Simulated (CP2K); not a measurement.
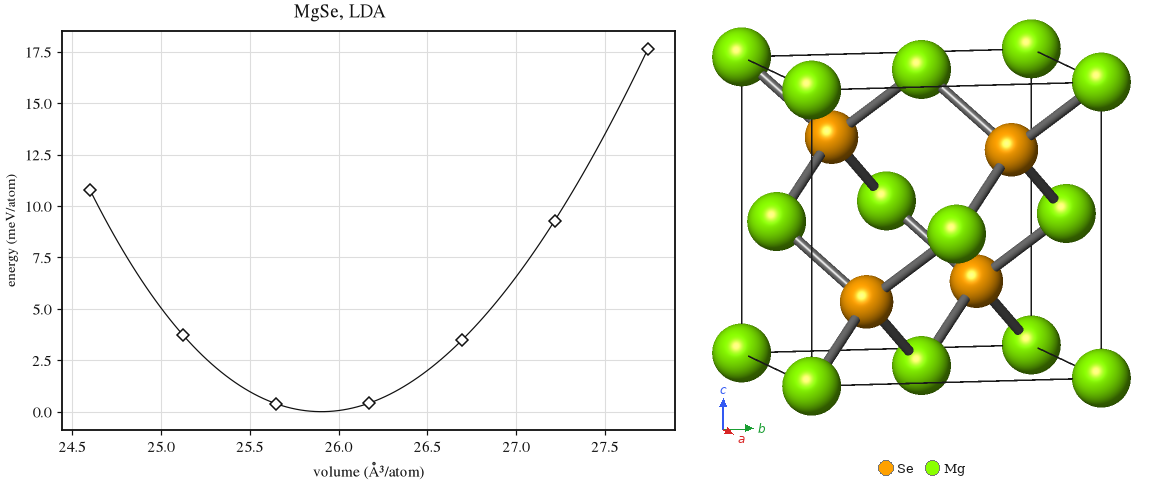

The picture above shows the energy against volume for MgSe, space group F-43m (No. 216). The conventional cell is drawn beside the plot.

Cell as given: a = 4.199 Å, b = 4.199 Å, c = 4.199 Å, α = 60.00°, β = 60.00°, γ = 60.00°; 2 atoms.

Method: DFT in Gaussian orbitals with a plane-wave density, no spin polarisation; energies at scaled volumes of the given cell, shape and fractions fixed, counted from the fit's minimum, third-order Birch-Murnaghan fit (CP2K 2026.2). Level: LDA.

k mesh 8×8×8; occupations Fermi–Dirac; smearing width 0.05 eV; potentials GTH PADE with UZH TZVP basis; density cutoff 19050 eV; program settings ngrids 5, basis sets Se TZVP-MOLOPT-PBE-GTH-q6, basis sets Mg TZVP-MOLOPT-PBE-GTH-q10, cutoff ry 1400 Ry, rel cutoff ry 60 Ry.

Question: Give the fitted equation-of-state parameters.

Answer: A third-order Birch–Murnaghan fit gives V0 = 25.90 Å³/atom, B0 = 48.4 GPa and B′ = 3.9.

Time and hardware: the LDA equation of state behind this (2 atoms in its input) took 66 s on one thread of AMD EPYC 9R45 (Zen 5). The host was shared with other jobs.
